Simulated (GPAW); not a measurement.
LaMnIn (space group P-6m2, No. 187): a cell listed in the Materials Project, as set up for an electronic-structure calculation.

Space group P-6m2 (No. 187). a = 4.593 Å, b = 4.593 Å, c = 4.097 Å, α = 90.00°, β = 90.00°, γ = 120.00°
```json
{"atom": "La", "site": "1a", "symmetry": "-6m2", "x": "0.0000", "y": "0.0000", "z": "0.0000"}
{"atom": "In", "site": "1d", "symmetry": "-6m2", "x": "0.3333", "y": "0.6667", "z": "0.5000"}
{"atom": "Mn", "site": "1f", "symmetry": "-6m2", "x": "0.6667", "y": "0.3333", "z": "0.5000"}
```

Bonds are taken as In–Mn below 3 Å; La is left out of the net, as the electropositive filling of the structure; no other contact counts. Atoms with one bond or none are removed and atoms with two bonds are replaced by edges, until no such atom is left.

What net does this leave?

The result is a uninodal 3-connected, two-periodic (layers) net: In and Mn are 3-connected nodes. It is the hcb net, known from graphene. The layers lie parallel to (001).

```tsv
node	links	point symbol	coordination sequence
In and Mn	3	6^3	3 6 9 12 15 18 21 24
```

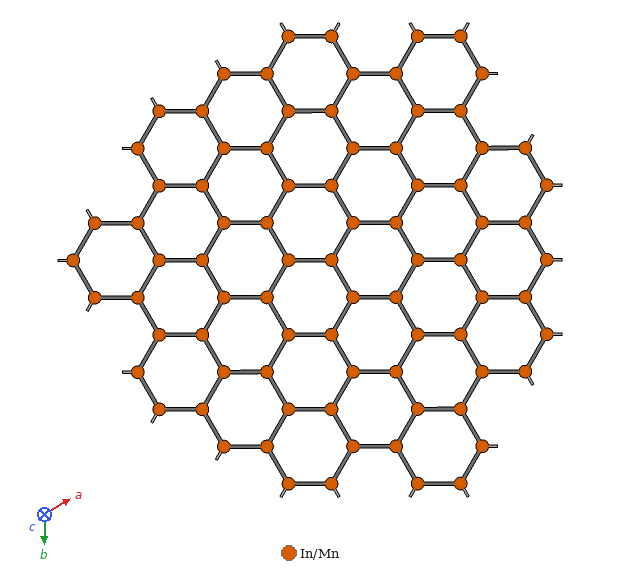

Nodes are coloured by topological kind. One layer is drawn. Edges to nodes outside the piece are drawn as stubs.

The PBE single point behind this (3 atoms in its input) took 6.8 min on one thread of Arm Neoverse N1. The host was shared with other jobs, which can slow a run.
